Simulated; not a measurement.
GdAl2Ge2: single-point calculation (part 1 of 2)

GdAl2Ge2 (20 atoms in the cell), computed with DFT, PBE, plane waves, PAW, spin-polarised.

The structure derives from a Materials Project entry. Figures and captions count atoms from 1; the log counts them from 0 in places.

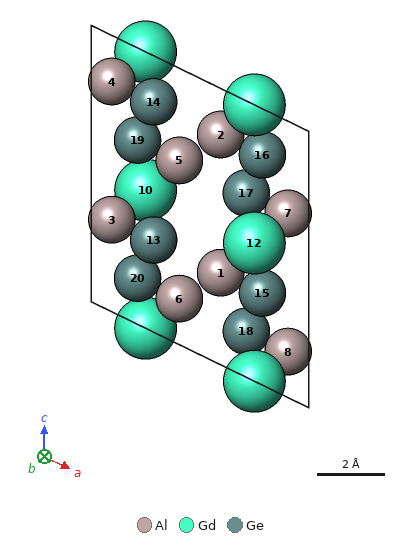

Fig. 1: The structure as given in the input (spheres-only view of the cell of the calculation, along the b axis; atoms are numbered from 1 in the order of the input). An atom can appear more than once, as a periodic image.

## The input
```yaml
crystal:
  lattice:
    - [-0.0139558504, -4.2880805779, 6.7187341468]
    - [0.0139558504, -4.2880805779, -6.7187341468]
    - [7.4225027508, 4.2880805779, 0.0135956217]
  atoms:
    - { symbol: Al, position: [0.594917573, 0.7383586313, 0.3332762043] }
    - { symbol: Al, position: [0.594917573, 0.7383586313, 0.8332762043] }
    - { symbol: Al, position: [0.094917573, 0.2383586313, 0.3332762043] }
    - { symbol: Al, position: [0.094917573, 0.2383586313, 0.8332762043] }
    - { symbol: Al, position: [0.405082427, 0.2616413687, 0.6667237957] }
    - { symbol: Al, position: [0.405082427, 0.2616413687, 0.1667237957] }
    - { symbol: Al, position: [0.905082427, 0.7616413687, 0.6667237957] }
    - { symbol: Al, position: [0.905082427, 0.7616413687, 0.1667237957] }
    - { symbol: Gd, position: [0.25, 0.75, 0.0], spin: 7.63 }
    - { symbol: Gd, position: [0.25, 0.75, 0.5], spin: 7.63 }
    - { symbol: Gd, position: [0.75, 0.25, 0.0], spin: 7.63 }
    - { symbol: Gd, position: [0.75, 0.25, 0.5], spin: 7.63 }
    - { symbol: Ge, position: [0.2870497823, 0.0462703396, 0.3333201218] }
    - { symbol: Ge, position: [0.2870497823, 0.0462703396, 0.8333201218] }
    - { symbol: Ge, position: [0.7870497823, 0.5462703396, 0.3333201218] }
    - { symbol: Ge, position: [0.7870497823, 0.5462703396, 0.8333201218] }
    - { symbol: Ge, position: [0.7129502177, 0.9537296604, 0.6666798782] }
    - { symbol: Ge, position: [0.7129502177, 0.9537296604, 0.1666798782] }
    - { symbol: Ge, position: [0.2129502177, 0.4537296604, 0.6666798782] }
    - { symbol: Ge, position: [0.2129502177, 0.4537296604, 0.1666798782] }
basis:
  xc_grid: 2
kpoints:
  mp_grid: { grid: [3, 3, 3], shift: [0.0, 0.0, 0.0] }
hamiltonian:
  xc: pbe
scf:
  occupations: { method: gaussian, width: 0.05 }
  lower_state_search: "off"
output:
  forces: true
  eigenvalues: true
  stress: true
magnetization:
  spin_polarized: true
accuracy: medium
```

Hardware: 8 threads of Arm Neoverse V2, 24 GiB of memory available, shared host.

Command:
```bash
dft run input.yaml --threads 8 --pin off --max-ram 14336MiB --backend cpu --events-out ev --progress --plain --runs-dir out
```

## Log
```
Engine: dft, aarch64-unknown-linux-gnu
Pseudopotentials: kind: paw
Pseudopotential: Al, paw, valence charge 3, recommended cutoff 420 eV (normal), Al.paw
Pseudopotential: Gd, paw, valence charge 18, recommended cutoff 420 eV (normal), Gd.paw
Pseudopotential: Ge, paw, valence charge 14, recommended cutoff 420 eV (normal), Ge.paw
Functional definition: PBE
  parameter kappa = 0.804
  parameter beta = 0.06672455060314922
  exchange = pbe_x(kappa = kappa, mu = beta*pi^2/3)
  correlation = pbe_c(beta = beta)
Crystal: 20 atoms, lattice volume = 427.693 Å³
Basis set: ecut = 420 eV, 8369 PW (Γ), exchange–correlation on 108×108×120 points (8 copies of the dense FFT grid, shifted against one another)
Bands: 144, of which v1, the nominal top of the filled ones, is band 104 counted from 1 (103 counted from 0)
Symmetry: 16 space group operations
Space group: C2/m (ITA 12), of the structure as read, at distance tolerance 7.5e-5 Å
Magnetic group: BNS 12.58 (UNI 65), of the structure as read, at distance tolerance 7.5e-5 Å
k-points: 10 of 27
Non-local potential: Al, projectors of the file, l = 0: 2, l = 1: 2, l = 2: 1
Non-local potential: Gd, projectors of the file, l = 0: 3, l = 1: 2, l = 2: 2, l = 3: 3
Non-local potential: Ge, projectors of the file, l = 0: 2, l = 1: 2, l = 2: 3, l = 3: 1
PAW form: soft (Blöchl's): semilocal exchange-correlation on the pseudo side does not see the compensation charge
PAW one-centre angular grid: Al, 110 points (default); XC on 64 Gauss nodes
PAW one-centre angular grid: Gd, 590 points (default); XC on 64 Gauss nodes
PAW one-centre angular grid: Ge, 590 points (default); XC on 64 Gauss nodes
Initial density: superposition of atomic densities (chi_scale 0.1, normalization cell, long waves kept (reshape's long-wave potential 0.03 eV rms))
Starting moments: Σ|m| = 30.52 μB on 4 of 20 sites
Initial wavefunctions: pseudopotential atomic-orbital guess
Functional: x = pbe(κ = 0.804, μ = 0.2195149727645171), c = pbe(β = 0.06672455060314922)
SCF iter   1: F=—  HF=-75989.854848 eV  |F-HF|=—  |Δ(HF+E_count)|=         —  Δρ=1.23e-1 (↑1.23e-1 ↓8.43e-2)  dr2=4.19e1  dr2_m=3.93e1  M=25.742 μB ∫|m|=26.728 μB  β_m=0.24  ethr=3.10e-3  ⟨swp⟩=6.1  Hψ=11061  notcnv=0  defer=7
Mixer restart at iter 1: flushing history
preconditioner: auto → Kerker (q_TF=auto, 2.419 Å⁻¹)  [metal: Δε(μ)=0.005 eV  Ē_g=15.334 eV  σ=0.050 eV  W_gap=0.06  n_scr=94 (ndim 8)  ℏωp=25.4 eV  f_vac=0.000  D(μ)=89.50/eV (n_scr^D=1686)]
spin=Collinear: Kerker preconditioning applied to the charge; magnetization (m = ρ↑ − ρ↓) channel mixes plain (no charge-response kernel on spin).
SCF iter   2: F=—  HF=-75993.880728 eV  |F-HF|=—  |Δ(HF+E_count)|=    4.03e0  Δρ=1.34e-1 (↑8.65e-2 ↓1.34e-1)  dr2=1.21e1  dr2_m=4.69e1  M=29.546 μB ∫|m|=30.722 μB  β_m=0.45  ethr=3.10e-3  ⟨swp⟩=3.8  Hψ=5641  notcnv=0  defer=420
Mixer restart at iter 2: flushing history
SCF iter   3: F=—  HF=-75990.807066 eV  |F-HF|=—  |Δ(HF+E_count)|=    3.07e0  Δρ=7.85e-2 (↑4.96e-2 ↓7.85e-2)  dr2=7.13e0  dr2_m=1.55e1  M=28.852 μB ∫|m|=30.022 μB  β_m=1.00  ethr=3.10e-3  ⟨swp⟩=2.9  Hψ=6141  notcnv=0  defer=389
SCF iter   4: F=—  HF=-75987.538054 eV  |F-HF|=—  |Δ(HF+E_count)|=    3.27e0  Δρ=1.87e-2 (↑8.62e-3 ↓1.87e-2)  dr2=5.31e0  dr2_m=3.86e-1  M=26.498 μB ∫|m|=27.638 μB  β_m=0.30  ethr=3.10e-3  ⟨swp⟩=2.5  Hψ=5044  notcnv=0  defer=389
SCF iter   5: F=—  HF=-76009.446811 eV  |F-HF|=—  |Δ(HF+E_count)|=    2.19e1  Δρ=1.63e-1 (↑1.63e-1 ↓4.01e-2)  dr2=1.92e2  dr2_m=1.50e1  M=24.118 μB ∫|m|=24.540 μB  β_m=0.07  ethr=2.55e-3  ⟨swp⟩=5.6  Hψ=7617  notcnv=0  defer=405
Mixer restart at iter 5: flushing history
SCF iter   6: F=—  HF=-75998.169657 eV  |F-HF|=—  |Δ(HF+E_count)|=    1.13e1  Δρ=3.62e-2 (↑2.45e-2 ↓3.62e-2)  dr2=1.70e1  dr2_m=1.45e-1  M=28.428 μB ∫|m|=29.187 μB  β_m=0.82  ethr=2.55e-3  ⟨swp⟩=5.2  Hψ=6979  notcnv=0  defer=373
Mixer restart at iter 6: flushing history
SCF iter   7: F=—  HF=-75994.809166 eV  |F-HF|=—  |Δ(HF+E_count)|=    3.36e0  Δρ=1.93e-2 (↑3.87e-3 ↓1.93e-2)  dr2=2.81e0  dr2_m=2.67e-1  M=28.343 μB ∫|m|=29.242 μB  β_m=1.00  ethr=2.55e-3  ⟨swp⟩=4.6  Hψ=7922  notcnv=0  defer=388
SCF iter   8: F=—  HF=-75995.644852 eV  |F-HF|=—  |Δ(HF+E_count)|=   8.36e-1  Δρ=1.07e-2 (↑4.52e-3 ↓1.07e-2)  dr2=1.83e-1  dr2_m=2.12e-1  M=27.221 μB ∫|m|=28.159 μB  β_m=0.30  ethr=1.35e-3  ⟨swp⟩=3.4  Hψ=4749  notcnv=0  defer=392
SCF iter   9: F=—  HF=-75996.778708 eV  |F-HF|=—  |Δ(HF+E_count)|=    1.13e0  Δρ=1.06e-2 (↑6.26e-3 ↓1.06e-2)  dr2=1.41e0  dr2_m=3.35e-2  M=28.229 μB ∫|m|=29.045 μB  β_m=1.00  ethr=8.81e-5  ⟨swp⟩=4.1  Hψ=6283  notcnv=0  defer=409
SCF iter  10: F=—  HF=-75997.038563 eV  |F-HF|=—  |Δ(HF+E_count)|=   2.60e-1  Δρ=1.48e-2 (↑1.93e-3 ↓1.48e-2)  dr2=9.85e-1  dr2_m=2.48e-1  M=27.177 μB ∫|m|=28.052 μB  β_m=0.30  ethr=8.81e-5  ⟨swp⟩=3.8  Hψ=5749  notcnv=0  defer=410
SCF iter  11: F=—  HF=-75997.255150 eV  |F-HF|=—  |Δ(HF+E_count)|=   2.17e-1  Δρ=3.07e-3 (↑2.83e-3 ↓3.07e-3)  dr2=8.30e-3  dr2_m=3.33e-2  M=27.893 μB ∫|m|=28.664 μB  β_m=1.00  ethr=8.81e-5  ⟨swp⟩=3.0  Hψ=5813  notcnv=0  defer=413
SCF iter  12: F=—  HF=-75997.539193 eV  |F-HF|=—  |Δ(HF+E_count)|=   2.84e-1  Δρ=1.45e-2 (↑3.10e-3 ↓1.45e-2)  dr2=1.48e0  dr2_m=1.39e-1  M=27.018 μB ∫|m|=27.838 μB  β_m=0.30  ethr=3.99e-6  ⟨swp⟩=3.3  Hψ=5553  notcnv=0  defer=417
SCF iter  13: F=—  HF=-75997.460357 eV  |F-HF|=—  |Δ(HF+E_count)|=   7.88e-2  Δρ=6.18e-3 (↑4.07e-3 ↓6.18e-3)  dr2=2.86e-2  dr2_m=1.00e-1  M=27.935 μB ∫|m|=28.669 μB  β_m=1.00  ethr=3.99e-6  ⟨swp⟩=3.5  Hψ=6289  notcnv=0  defer=414
SCF iter  14: F=—  HF=-75997.504726 eV  |F-HF|=—  |Δ(HF+E_count)|=   4.44e-2  Δρ=7.75e-4 (↑7.75e-4 ↓4.27e-4)  dr2=4.93e-3  dr2_m=1.72e-4  M=27.902 μB ∫|m|=28.646 μB  β_m=0.30  ethr=3.99e-6  ⟨swp⟩=2.1  Hψ=5143  notcnv=0  defer=410
SCF iter  15: F=—  HF=-75997.535555 eV  |F-HF|=—  |Δ(HF+E_count)|=   3.08e-2  Δρ=5.38e-4 (↑5.38e-4 ↓4.44e-4)  dr2=3.96e-3  dr2_m=2.09e-5  M=27.906 μB ∫|m|=28.651 μB  β_m=0.30  ethr=2.37e-6  ⟨swp⟩=2.0  Hψ=4694  notcnv=0  defer=410
Mixer restart at iter 15: flushing history
spin-set hold released at iteration 15 (site moments contracting): the magnetisation degrees of freedom join the quasi-Newton model from the next iteration; the mixer history was flushed
SCF iter  16: F=—  HF=-75997.550944 eV  |F-HF|=—  |Δ(HF+E_count)|=   1.54e-2  Δρ=3.69e-4 (↑3.69e-4 ↓2.69e-4)  dr2=1.67e-3  dr2_m=2.08e-5  M=27.904 μB ∫|m|=28.649 μB  β_m=0.65  ethr=1.90e-6  ⟨swp⟩=2.0  Hψ=4124  notcnv=0  defer=410
SCF iter  17: F=—  HF=-75997.568256 eV  |F-HF|=—  |Δ(HF+E_count)|=   1.73e-2  Δρ=1.37e-3 (↑3.27e-4 ↓1.37e-3)  dr2=1.38e-2  dr2_m=1.18e-3  M=27.981 μB ∫|m|=28.721 μB  β_m=0.46  ethr=8.01e-7  ⟨swp⟩=2.4  Hψ=4928  notcnv=0  defer=410
SCF iter  18: F=—  HF=-75997.566297 eV  |F-HF|=—  |Δ(HF+E_count)|=   1.96e-3  Δρ=2.19e-4 (↑6.28e-5 ↓2.19e-4)  dr2=4.25e-4  dr2_m=2.83e-5  M=27.928 μB ∫|m|=28.671 μB  β_m=0.66  ethr=8.01e-7  ⟨swp⟩=2.3  Hψ=4901  notcnv=0  defer=410
SCF iter  19: F=—  HF=-75997.566228 eV  |F-HF|=—  |Δ(HF+E_count)|=   6.86e-5  Δρ=4.71e-5 (↑4.71e-5 ↓4.22e-5)  dr2=4.56e-5  dr2_m=9.10e-7  M=27.922 μB ∫|m|=28.666 μB  β_m=0.70  ethr=2.04e-7  ⟨swp⟩=1.9  Hψ=2935  notcnv=0  defer=410
SCF iter  20: F=—  HF=-75997.566011 eV  |F-HF|=—  |Δ(HF+E_count)|=   2.17e-4  Δρ=7.43e-5 (↑1.48e-5 ↓7.43e-5)  dr2=1.81e-5  dr2_m=6.95e-6  M=27.916 μB ∫|m|=28.660 μB  β_m=0.85  ethr=2.19e-8  ⟨swp⟩=2.0  Hψ=4572  notcnv=0  defer=410
SCF iter  21: F=—  HF=-75997.566014 eV  |F-HF|=—  |Δ(HF+E_count)|=   3.28e-6  Δρ=1.04e-5 (↑4.72e-6 ↓1.04e-5)  dr2=8.36e-7  dr2_m=9.06e-8  M=27.916 μB ∫|m|=28.661 μB  β_m=0.72  ethr=8.72e-9  ⟨swp⟩=2.0  Hψ=4368  notcnv=0  defer=410
SCF iter  22: F=—  HF=-75997.566014 eV  |F-HF|=—  |Δ(HF+E_count)|=   2.69e-7  Δρ=4.02e-6 (↑2.17e-6 ↓4.02e-6)  dr2=1.53e-7  dr2_m=2.14e-8  M=27.917 μB ∫|m|=28.661 μB  β_m=0.86  ethr=4.02e-10  ⟨swp⟩=2.0  Hψ=4557  notcnv=0  defer=410
SCF iter  23: F=-75997.566014 eV  HF=-75997.566014 eV  |F-HF|=6.53e-9  |Δ(HF+E_count)|=   2.32e-8  Δρ=1.46e-6 (↑9.12e-7 ↓1.46e-6)  dr2=3.94e-8  dr2_m=9.32e-10  M=27.917 μB ∫|m|=28.661 μB  ethr=4.81e-11  ⟨swp⟩=11.5  Hψ=12652  notcnv=0
SCF 1 converged in 23 iterations: F = -75997.566014 eV  dr2 = 3.94e-8
  greatest PAW one-centre occupation: 0.999 electrons in one spin orbital (limit 2), on the Gd atom at site 11 (counted from 0), in its partial waves of l = 0
```

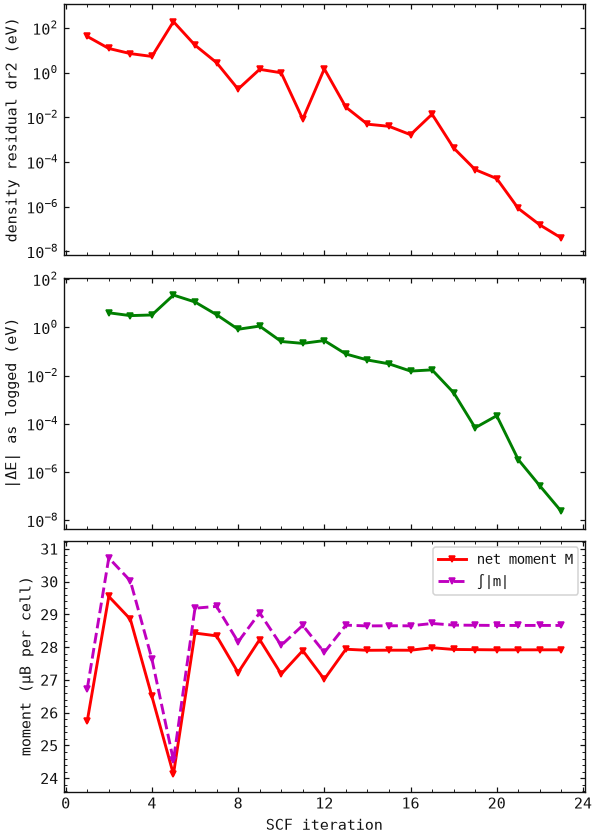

Fig. 2: Convergence of the self-consistent field: density residual dr2, size of the energy change and magnetic moment against the SCF iteration. The residual falls unevenly and jumps up by a factor of two or more 4 times on the way down. The net moment goes from 25.7 to 27.9 μB per cell.

```
SCF converged after 23 iterations
Magnetization: 27.9168 μB (117.9584 up, 90.0416 down)
Absolute magnetization: 28.6620 μB (∫|ρ↑−ρ↓|, with the PAW one-centre terms)
Spin contamination: 0.2715 ħ² per cell (⟨S²⟩ above its minimum at these occupations)
Per-site moments (μB) at R_I (Å): [(-0.009924672865585174, 1.0559202269722037), (-0.009924672865585056, 1.0559202269722037), (-0.00992467286558529, 1.055920226972204), (-0.009924672865585215, 1.055920226972204), (-0.009924672865585606, 1.0559202269722037), (-0.009924672865585495, 1.0559202269722037), (-0.009924672865585812, 1.0559202269722037), (-0.009924672865585906, 1.0559202269722037), (6.919125350781089, 1.2482101506539545), (6.919125350781089, 1.2482101506539545), (6.919125350781089, 1.2482101506539545), (6.919125350781089, 1.2482101506539545), (-0.016439815671959342, 1.0559202269722037), (-0.016439815671959263, 1.0559202269722037), (-0.01643981567195939, 1.0559202269722037), (-0.016439815671959488, 1.0559202269722037), (-0.016439815671960165, 1.0559202269722037), (-0.016439815671959797, 1.0559202269722037), (-0.01643981567196053, 1.055920226972204), (-0.016439815671960577, 1.055920226972204)]
Free energy (F): -75997.566014 eV
Harris-Foulkes:  -75997.566014 eV  (|F-HF|=6.53e-9)
Internal energy: -75997.552320 eV  (E = F + TS)
E sigma→0 (E₀):  -75997.559167 eV
Entropy (-TS):   -0.013694 eV (-0.685 meV/atom)
Fermi energy:    10.245856 eV
--- Per-component energies (eV) ---
  E_band       = -1159.828918
  E_kinetic    = 2681.034789
  E_local      = -30451.086699  (includes V_loc(G=0)·N_el)
  E_nonlocal   = 4600.754701
  E_hartree    = 13364.360082
  E_xc         = -1856.043374
  E_vxc        = -1761.741044  (∫ρ·V_xc dr)
  E_paw        = -45701.925899  (= ΣΔE_a)
  E_vpaw       = -2957.536753  (= ΣTr[D̂ρ^β])
  E_aug_tail   = 0.002327  (compensation charges beyond the density's cutoff)
  E_ewald      = -18634.648248
  E_smearing   = -0.013694  (= −TS)
  E_closure    = -0.000000  (closes the sum)
  Σ components = -75997.566014   (vs F -75997.566014, Δ=0.00e0)
```

Time and hardware: the run behind this (20 atoms in its input) needed 24 s on 8 threads of Arm Neoverse V2. The machine was shared, so the time is rough. The program was a development build.
